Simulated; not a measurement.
**Run report: Al₉Ga₉N₁₈O (charge −1), single-point calculation (part 1 of 2)**

- system: Al₉Ga₉N₁₈O (defect cell, 37 atoms in the cell, total charge −1)
- method: DFT, PBE, plane waves, PAW, spin-polarised

The structure derives from a Materials Project entry. Figures and captions count atoms from 1; the log counts them from 0 in places.

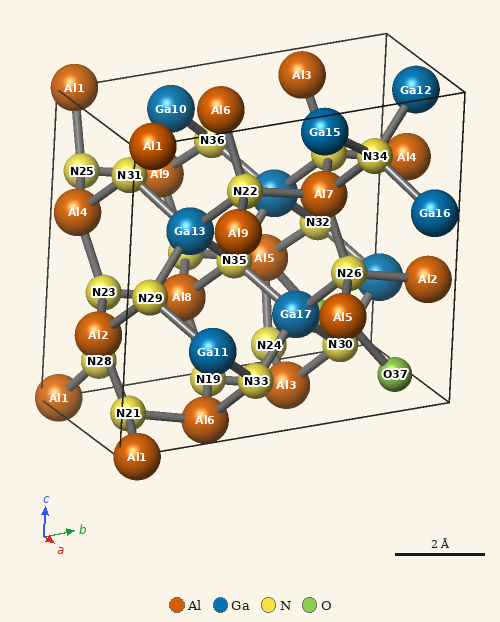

*The structure (ball-and-stick view of the cell of the calculation, seen slightly off an axis; atoms are numbered from 1 in the order of the input). An atom can appear more than once, as a periodic image.*

The input
```yaml
crystal:
  lattice:
    - [4.7583312073, -2.7472238035, -5.1427755738]
    - [-4.7583312073, -2.7472238034, -5.1427755738]
    - [1.0e-10, 5.4944476069, -5.1427755738]
  atoms:
    - { symbol: Al, position: [-0.0238018727, 0.058952121, -0.0096425262], spin: 0.125 }
    - { symbol: Al, position: [0.6607831137, 0.0003576247, 0.3326301169] }
    - { symbol: Al, position: [0.3488794614, 0.6611178904, -0.006465779] }
    - { symbol: Al, position: [0.3296139428, -0.0001885228, 0.6657679142] }
    - { symbol: Al, position: [-0.0076075991, 0.6627879448, 0.3362192868] }
    - { symbol: Al, position: [0.6605780755, 0.3400669136, -0.0022534105] }
    - { symbol: Al, position: [0.6632721302, 0.6674419961, 0.6667592557] }
    - { symbol: Al, position: [0.3262575565, 0.3334214408, 0.3308973234] }
    - { symbol: Al, position: [-0.00538867, 0.3297184589, 0.6669456113] }
    - { symbol: Ga, position: [0.2815398051, 0.2815657437, 0.9399750435] }
    - { symbol: Ga, position: [0.9385948511, 0.2834941027, 0.281331263] }
    - { symbol: Ga, position: [0.6112641023, 0.9462627644, 0.9450428365], spin: 0.125 }
    - { symbol: Ga, position: [0.6066650074, 0.2783808705, 0.6074410324] }
    - { symbol: Ga, position: [0.2711366799, 0.9483128221, 0.2752708089] }
    - { symbol: Ga, position: [0.9430115382, 0.5912305237, 0.9362291996], spin: 0.125 }
    - { symbol: Ga, position: [0.9425796314, 0.940462114, 0.6103768401] }
    - { symbol: Ga, position: [0.6059526833, 0.6152579481, 0.2792562393], spin: 0.125 }
    - { symbol: Ga, position: [0.2765524471, 0.6121206911, 0.6070852959] }
    - { symbol: "N", position: [0.4066731359, 0.4058563817, 0.0710879656] }
    - { symbol: "N", position: [0.0666377012, 0.4029459248, 0.4135842246] }
    - { symbol: "N", position: [0.7173899278, 0.0893411525, 0.0751086083], spin: 0.125 }
    - { symbol: "N", position: [0.7335832438, 0.4084126902, 0.7370286447] }
    - { symbol: "N", position: [0.4012226664, 0.0741094114, 0.4076133345] }
    - { symbol: "N", position: [0.1002432209, 0.6625770752, 0.0770547658], spin: 0.125 }
    - { symbol: "N", position: [0.0700348683, 0.0702979141, 0.737511438] }
    - { symbol: "N", position: [0.7314597256, 0.7398923022, 0.4129256377], spin: 0.125 }
    - { symbol: "N", position: [0.4057442335, 0.7411853028, 0.7370445141] }
    - { symbol: "N", position: [0.1235811285, 0.1390277787, 0.1229663107] }
    - { symbol: "N", position: [0.7874115346, 0.1211894476, 0.4559829466] }
    - { symbol: "N", position: [0.4524514255, 0.7938834463, 0.1213327035] }
    - { symbol: "N", position: [0.4554479227, 0.121479397, 0.7875360874] }
    - { symbol: "N", position: [0.1208634732, 0.7878841581, 0.4525807609] }
    - { symbol: "N", position: [0.7813840433, 0.4584894196, 0.1258701917] }
    - { symbol: "N", position: [0.7904661255, 0.7860964144, 0.7934516832] }
    - { symbol: "N", position: [0.4520095834, 0.4563832174, 0.452092957] }
    - { symbol: "N", position: [0.1274699541, 0.4499131962, 0.7791897476] }
    - { symbol: O, position: [0.9757140927, 0.8348520884, 0.1158159784], spin: 0.125 }
  host:
    lattice:
      - [3.1722208049, 0.0, 0.0]
      - [-1.5861104024, 2.7472238034, 0.0]
      - [0.0, 0.0, 5.1427755738]
    atoms:
      - { symbol: Al, position: [0.0, 0.0, 0.9992953872] }
      - { symbol: Ga, position: [0.6666666667, 0.3333333333, 0.4972710445] }
      - { symbol: "N", position: [0.6666666667, 0.3333333333, 0.1116634303] }
      - { symbol: "N", position: [0.0, 0.0, 0.628170148] }
  symmetry: { detect: false }
total_charge: -1
basis:
  ecutwfc: 420
  xc_grid: 2
  precision: f64
kpoints:
  mp_grid: { grid: [2, 2, 2], shift: [0.5, 0.5, 0.5] }
hamiltonian:
  xc: pbe
scf:
  occupations: { method: gaussian, width: 0.01 }
  eigensolver: { kind: davidson }
output:
  forces: true
  eigenvalues: true
magnetization:
  spin_polarized: true
```

Launch command:
```bash
dft run input.yaml --threads 4 --pin off --max-ram 10240MiB --backend cpu --events-out ev --progress --plain --runs-dir out
```

Output
```
Engine: dft, aarch64-unknown-linux-gnu
Pseudopotentials: kind: paw
Pseudopotential: Al, paw, valence charge 3, recommended cutoff 420 eV (normal), Al.paw
Pseudopotential: Ga, paw, valence charge 13, recommended cutoff 420 eV (normal), Ga.paw
Pseudopotential: N, paw, valence charge 5, recommended cutoff 420 eV (normal), N.paw
Pseudopotential: O, paw, valence charge 6, recommended cutoff 420 eV (normal), O.paw
Functional definition: PBE
  parameter kappa = 0.804
  parameter beta = 0.06672455060314922
  exchange = pbe_x(kappa = kappa, mu = beta*pi^2/3)
  correlation = pbe_c(beta = beta)
Crystal: 37 atoms, lattice volume = 403.364 Å³
Basis set: ecut = 420 eV, 7913 PW (Γ), exchange–correlation on 108×108×108 points (8 copies of the dense FFT grid, shifted against one another)
Bands: 158, of which v1, the nominal top of the filled ones, is band 121 counted from 1 (120 counted from 0)
Symmetry: 1 space group operations
k-points: 4 of 8 (time reversal used)
Non-local potential: Al, projectors of the file, l = 0: 2, l = 1: 2, l = 2: 1
Non-local potential: Ga, projectors of the file, l = 0: 2, l = 1: 2, l = 2: 3, l = 3: 1
Non-local potential: N, projectors of the file, l = 0: 2, l = 1: 2, l = 2: 1
Non-local potential: O, projectors of the file, l = 0: 2, l = 1: 2, l = 2: 1
PAW form: soft (Blöchl's): semilocal exchange-correlation on the pseudo side does not see the compensation charge
PAW one-centre angular grid: Al, 110 points (default); XC on 64 Gauss nodes
PAW one-centre angular grid: Ga, 590 points (default); XC on 64 Gauss nodes
PAW one-centre angular grid: N, 110 points (default); XC on 64 Gauss nodes
PAW one-centre angular grid: O, 110 points (default); XC on 64 Gauss nodes
Initial density: superposition of atomic densities (chi_scale 0.1, normalization cell, long waves kept (reshape's long-wave potential 0.39 eV rms))
Starting moments: Σ|m| = 1 μB on 8 of 37 sites
Initial wavefunctions: pseudopotential atomic-orbital guess
Functional: x = pbe(κ = 0.804, μ = 0.2195149727645171), c = pbe(β = 0.06672455060314922)
iter 1 solved again at ethr=2.85e-2 eV; its pass at ethr=1.00e-1 eV (dr2=6.86e1 eV) is discarded
SCF iter   1: F=—  HF=-46399.761187 eV  |F-HF|=—  |Δ(HF+E_count)|=         —  Δρ=6.17e-2 (↑6.03e-2 ↓6.17e-2)  dr2=6.88e1  dr2_m=1.32e-1  M=0.478 μB ∫|m|=0.516 μB  β_m=0.30  ethr=2.85e-2  ⟨swp⟩=2.0  Hψ=6573  notcnv=0
preconditioner: auto → Resta (q_TF=auto, 2.504 Å⁻¹)  ε∞=4.2  [insulator: Δε(μ)=0.011 eV  Ē_g=16.145 eV  σ=0.010 eV  W_gap=0.55  n_scr=94 (ndim 8)  ℏωp=28.7 eV  f_vac=0.000  D(μ)=32.09/eV (n_scr^D=372)  ε∞_Penn≈4.2]
spin=Collinear: Resta preconditioning applied to the charge; magnetization (m = ρ↑ − ρ↓) channel mixes plain (no charge-response kernel on spin).
SCF iter   2: F=—  HF=-46385.243378 eV  |F-HF|=—  |Δ(HF+E_count)|=    1.45e1  Δρ=3.42e-2 (↑3.27e-2 ↓3.42e-2)  dr2=1.99e1  dr2_m=6.77e-2  M=0.500 μB ∫|m|=0.530 μB  β_m=0.30  ethr=2.85e-2  ⟨swp⟩=2.8  Hψ=2534  notcnv=0
preconditioner: auto → Kerker (q_TF=auto, 2.504 Å⁻¹)  [metal: Δε(μ)=0.001 eV  Ē_g=15.956 eV  σ=0.010 eV  W_gap=0.08  n_scr=94 (ndim 8)  ℏωp=28.7 eV  f_vac=0.000  D(μ)=30.81/eV (n_scr^D=372)]
spin=Collinear: Kerker preconditioning applied to the charge; magnetization (m = ρ↑ − ρ↓) channel mixes plain (no charge-response kernel on spin).
SCF iter   3: F=—  HF=-46381.099709 eV  |F-HF|=—  |Δ(HF+E_count)|=    4.14e0  Δρ=1.87e-2 (↑1.75e-2 ↓1.87e-2)  dr2=2.97e0  dr2_m=3.63e-2  M=0.500 μB ∫|m|=0.525 μB  β_m=0.30  ethr=8.28e-3  ⟨swp⟩=6.0  Hψ=3539  notcnv=0  defer=4
SCF iter   4: F=—  HF=-46380.791271 eV  |F-HF|=—  |Δ(HF+E_count)|=   3.08e-1  Δρ=7.54e-3 (↑7.54e-3 ↓7.29e-3)  dr2=1.26e0  dr2_m=1.84e-2  M=0.500 μB ∫|m|=0.524 μB  β_m=0.30  ethr=1.23e-3  ⟨swp⟩=4.1  Hψ=3150  notcnv=0
SCF iter   5: F=—  HF=-46380.581174 eV  |F-HF|=—  |Δ(HF+E_count)|=   2.10e-1  Δρ=4.77e-3 (↑4.77e-3 ↓3.79e-3)  dr2=2.01e-1  dr2_m=1.02e-2  M=0.500 μB ∫|m|=0.526 μB  β_m=0.30  ethr=5.24e-4  ⟨swp⟩=5.5  Hψ=3344  notcnv=0  defer=2
SCF iter   6: F=—  HF=-46380.580569 eV  |F-HF|=—  |Δ(HF+E_count)|=   6.05e-4  Δρ=2.47e-3 (↑2.47e-3 ↓2.12e-3)  dr2=7.72e-2  dr2_m=5.51e-3  M=0.500 μB ∫|m|=0.529 μB  β_m=0.30  ethr=8.36e-5  ⟨swp⟩=3.8  Hψ=3100  notcnv=0  defer=6
SCF iter   7: F=—  HF=-46380.585951 eV  |F-HF|=—  |Δ(HF+E_count)|=   5.38e-3  Δρ=1.92e-3 (↑1.92e-3 ↓1.81e-3)  dr2=3.75e-2  dr2_m=2.97e-3  M=0.500 μB ∫|m|=0.532 μB  β_m=0.30  ethr=3.20e-5  ⟨swp⟩=7.2  Hψ=3667  notcnv=0  defer=2
SCF iter   8: F=—  HF=-46380.580164 eV  |F-HF|=—  |Δ(HF+E_count)|=   5.79e-3  Δρ=9.39e-4 (↑9.10e-4 ↓9.39e-4)  dr2=7.74e-3  dr2_m=1.72e-3  M=0.500 μB ∫|m|=0.536 μB  β_m=0.30  ethr=1.56e-5  ⟨swp⟩=5.9  Hψ=3454  notcnv=0  defer=2
SCF iter   9: F=—  HF=-46380.580838 eV  |F-HF|=—  |Δ(HF+E_count)|=   6.74e-4  Δρ=7.10e-4 (↑6.40e-4 ↓7.10e-4)  dr2=3.19e-3  dr2_m=9.64e-4  M=0.500 μB ∫|m|=0.539 μB  β_m=0.30  ethr=3.21e-6  ⟨swp⟩=5.1  Hψ=2836  notcnv=0
SCF iter  10: F=—  HF=-46380.581240 eV  |F-HF|=—  |Δ(HF+E_count)|=   4.02e-4  Δρ=4.72e-4 (↑4.72e-4 ↓4.17e-4)  dr2=9.74e-4  dr2_m=5.58e-4  M=0.500 μB ∫|m|=0.542 μB  β_m=0.30  ethr=1.32e-6  ⟨swp⟩=5.2  Hψ=3017  notcnv=0  defer=5
Mixer restart at iter 10: flushing history
spin-set hold released at iteration 10 (site moments contracting): the magnetisation degrees of freedom join the quasi-Newton model from the next iteration; the mixer history was flushed
SCF iter  11: F=—  HF=-46380.581763 eV  |F-HF|=—  |Δ(HF+E_count)|=   5.24e-4  Δρ=3.63e-4 (↑3.63e-4 ↓3.17e-4)  dr2=6.31e-4  dr2_m=3.42e-4  M=0.500 μB ∫|m|=0.545 μB  β_m=0.65  ethr=4.04e-7  ⟨swp⟩=3.6  Hψ=2300  notcnv=0  defer=1
preconditioner: auto → Resta (q_TF=auto, 2.504 Å⁻¹)  ε∞=4.4  [insulator: Δε(μ)=0.031 eV  Ē_g=15.598 eV  σ=0.010 eV  W_gap=0.97  n_scr=94 (ndim 8)  ℏωp=28.7 eV  f_vac=0.000  D(μ)=3.18/eV (n_scr^D=12)  ε∞_Penn≈4.4]
spin=Collinear: Resta preconditioning applied to the charge; magnetization (m = ρ↑ − ρ↓) channel mixes plain (no charge-response kernel on spin).
SCF iter  12: F=—  HF=-46380.582890 eV  |F-HF|=—  |Δ(HF+E_count)|=   1.13e-3  Δρ=1.13e-4 (↑1.13e-4 ↓7.56e-5)  dr2=9.18e-5  dr2_m=2.30e-5  M=0.500 μB ∫|m|=0.556 μB  β_m=0.80  ethr=2.62e-7  ⟨swp⟩=6.4  Hψ=3522  notcnv=0  defer=2
SCF iter  13: F=—  HF=-46380.582913 eV  |F-HF|=—  |Δ(HF+E_count)|=   2.31e-5  Δρ=5.18e-5 (↑5.18e-5 ↓3.92e-5)  dr2=2.56e-5  dr2_m=2.13e-6  M=0.500 μB ∫|m|=0.560 μB  β_m=0.70  ethr=3.81e-8  ⟨swp⟩=4.5  Hψ=3408  notcnv=0
SCF iter  14: F=—  HF=-46380.582902 eV  |F-HF|=—  |Δ(HF+E_count)|=   1.10e-5  Δρ=1.66e-5 (↑1.63e-5 ↓1.66e-5)  dr2=2.92e-6  dr2_m=3.87e-7  M=0.500 μB ∫|m|=0.561 μB  β_m=0.75  ethr=1.06e-8  ⟨swp⟩=4.0  Hψ=3459  notcnv=0
SCF iter  15: F=—  HF=-46380.582902 eV  |F-HF|=—  |Δ(HF+E_count)|=   3.68e-7  Δρ=5.21e-6 (↑5.21e-6 ↓3.75e-6)  dr2=3.02e-7  dr2_m=1.14e-8  M=0.500 μB ∫|m|=0.562 μB  β_m=0.76  ethr=1.21e-9  ⟨swp⟩=3.8  Hψ=2742  notcnv=0
SCF iter  16: F=—  HF=-46380.582902 eV  |F-HF|=—  |Δ(HF+E_count)|=   2.14e-8  Δρ=2.03e-6 (↑1.37e-6 ↓2.03e-6)  dr2=3.05e-8  dr2_m=2.34e-9  M=0.500 μB ∫|m|=0.562 μB  β_m=0.76  ethr=1.25e-10  ⟨swp⟩=4.0  Hψ=3092  notcnv=0
SCF iter  17: F=—  HF=-46380.582902 eV  |F-HF|=—  |Δ(HF+E_count)|=   1.23e-8  Δρ=7.37e-7 (↑6.74e-7 ↓7.37e-7)  dr2=4.58e-9  dr2_m=9.12e-10  M=0.500 μB ∫|m|=0.562 μB  β_m=0.88  ethr=1.26e-11  ⟨swp⟩=3.6  Hψ=2698  notcnv=0
SCF iter  18: F=-46380.582902 eV  HF=-46380.582902 eV  |F-HF|=1.09e-9  |Δ(HF+E_count)|=   7.83e-9  Δρ=3.42e-7 (↑3.33e-7 ↓3.42e-7)  dr2=1.70e-9  dr2_m=3.15e-11  M=0.500 μB ∫|m|=0.562 μB  ethr=1.90e-12  ⟨swp⟩=4.6  Hψ=3060  notcnv=0
SCF 1 converged in 18 iterations: F = -46380.582902 eV  dr2 = 1.70e-9
  Residual-converged pass: ⟨swp⟩=2.0  Hψ=1396  notcnv=0  max |occ|·‖R‖ = 6.0e-6 eV (tolerance 6.7e-6 eV)  dr2=1.70e-9  dr2_m=3.16e-11  dr2_onsite=2.56e-10  max |Δocc| = 5.6e-14
  greatest PAW one-centre occupation: 0.995 electrons in one spin orbital (limit 2), on the Ga atom at site 14 (counted from 0), in its partial waves of l = 2
```

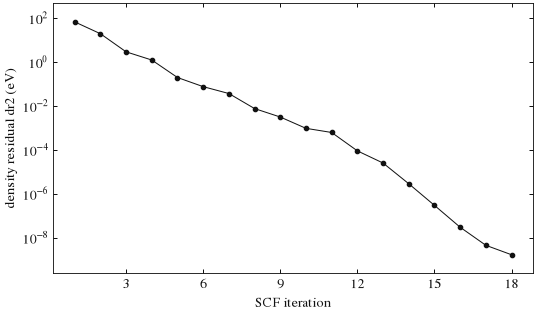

*Convergence of the self-consistent field: density residual dr2 against the SCF iteration.*

The residual falls at every step.

```
SCF converged after 18 iterations
Magnetization: 0.5000 μB (120.7500 up, 120.2500 down)
Absolute magnetization: 0.5566 μB (∫|ρ↑−ρ↓|, with the PAW one-centre terms)
Spin contamination: 0.0183 ħ² per cell (⟨S²⟩ above its minimum at these occupations)
Per-site moments (μB) at R_I (Å): [(0.008266762369571284, 0.7261049222616819), (0.001561357949331504, 0.7867237128972434), (0.000833715931901523, 0.7627893937887841), (0.0019026481909995103, 0.7834232250339879), (0.0008348865335156621, 0.7827742669835925), (0.0018755147436823611, 0.762631519517788), (0.0013840333462089216, 0.7729725659101615), (0.0005686771966568106, 0.7847758214811378), (0.002738268136529568, 0.7736183885531094), (-0.0006288228192631723, 0.7959228959432463), (-0.00030902961968906823, 0.8028442837551041), (0.0018244706767627929, 0.8049053238094884), (0.0014353705179304171, 0.8046488060970685), (0.004739571126633949, 0.8055635885505088), (0.00023294322391765733, 0.7944393234439847), (0.002520495928832186, 0.8059576882808657), (0.005033431786767374, 0.8017817523418301), (0.004057518147363894, 0.7997776550100846), (0.0011743754195810336, 0.7726487541970154), (0.001653560864654245, 0.7736183885531094), (0.011909584814272033, 0.762631519517788), (0.012051173759397911, 0.7875514231017157), (0.008816025701464683, 0.7873336600539502), (0.0002474225160390624, 0.6117231228332145), (0.011618150677382554, 0.7768971181219606), (0.0068361527505372876, 0.7729725659101615), (0.006454035667456622, 0.7802773323045522), (0.010554796090221771, 0.7763660017709294), (0.005172895675132375, 0.7867237128972434), (0.011895267632706754, 0.7749060557037306), (0.0036743163395293738, 0.7834232250339879), (0.014524476880511073, 0.7851483594546494), (0.009425022655912366, 0.7795514779814247), (0.005290675037303568, 0.7905301125606627), (0.01142877977980728, 0.7847758214811378), (0.010123513390837753, 0.7760142612600308), (6.03880969291097e-5, 0.6117231228332145)]
Free energy (F): -46380.582902 eV
Harris-Foulkes:  -46380.582902 eV  (|F-HF|=1.09e-9)
Internal energy: -46380.582765 eV  (E = F + TS)
E sigma→0 (E₀):  -46380.582834 eV
Entropy (-TS):   -0.000137 eV (-0.004 meV/atom)
Fermi energy:    12.268814 eV
--- Per-component energies (eV) ---
  E_band       = -5.505709
  E_kinetic    = 3851.976498
  E_local      = -23249.756636  (includes V_loc(G=0)·N_el)
  E_nonlocal   = 4820.846892
  E_hartree    = 10518.705923
  E_xc         = -2160.355276
  E_vxc        = -2287.163957  (∫ρ·V_xc dr)
  E_paw        = -24596.269855  (= ΣΔE_a)
  E_vpaw       = -4178.824270  (= ΣTr[D̂ρ^β])
  E_aug_tail   = 0.003567  (compensation charges beyond the density's cutoff)
  E_ewald      = -15565.733878
  E_smearing   = -0.000137  (= −TS)
  E_closure    = -0.000000  (closes the sum)
  E_deformation_potential = -17.422934  (in the stress; not in F)
  Σ components = -46380.582902   (vs F -46380.582902, Δ=0.00e0)
```

Timing: the run behind this (37 atoms in its input) took 98 s of wall time on 4 threads of Arm Neoverse V2, with a peak memory of 1.6 GiB. The machine was shared, so the time is rough. The program was a development build.
